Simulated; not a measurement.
# Heat capacity of NbC from its phonons

Niobocarbide (NbC), cubic, space group Fm3̄m (No. 225), a = 4.427 Å. The phonons behind the curve were computed with LDA from force constants that density-functional perturbation theory gave on 4 × 4 × 4 wavevectors (a plane-wave cutoff of 420 eV and 16 × 16 × 16 k-points), at the computed lattice constants.

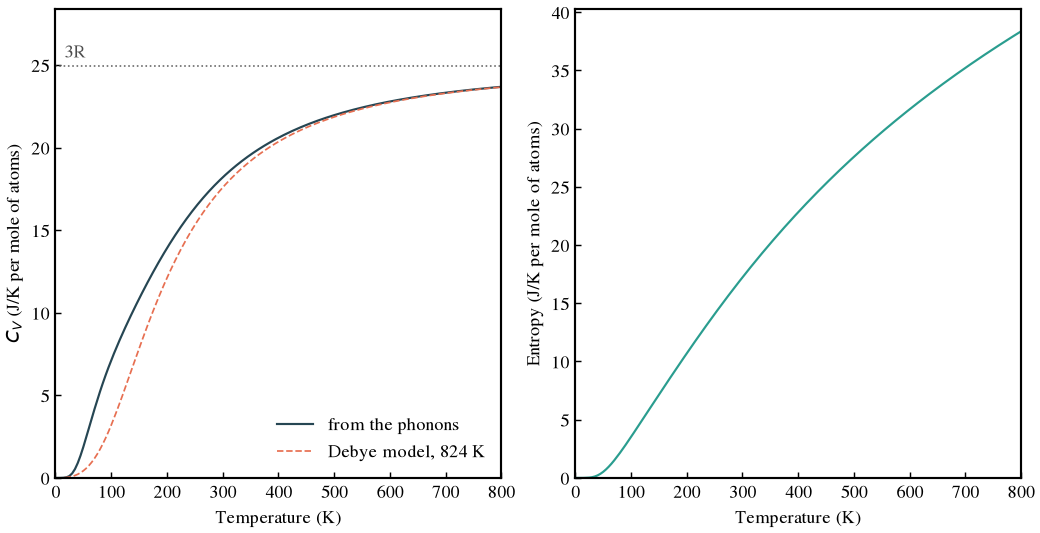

At 300 K the heat capacity is 18.2 J/K per mole of atoms, 73 % of the classical 3R = 24.9. It passes half of the classical value at 175 K. The highest phonon frequency is 665 cm⁻¹, which corresponds to 957 K: far below that temperature the stiffest modes are hardly excited. The dashed line is a Debye model with 824 K, taken from the second moment of the spectrum. It departs most near 100 K, where it is 3.9 J/K lower than the sum over the computed modes. The vibrational entropy at 300 K is 17.2 J/K per mole of atoms. The calculation is harmonic and at constant volume, so a measured heat capacity at constant pressure lies somewhat higher at high temperature.

The run (DFPT phonons, LDA, NbC, 2 atoms, k-mesh 16×16×16, cutoff 420 eV, q-mesh 4×4×4) took 2.3 min on 8 threads of Arm Neoverse V1, shared host.
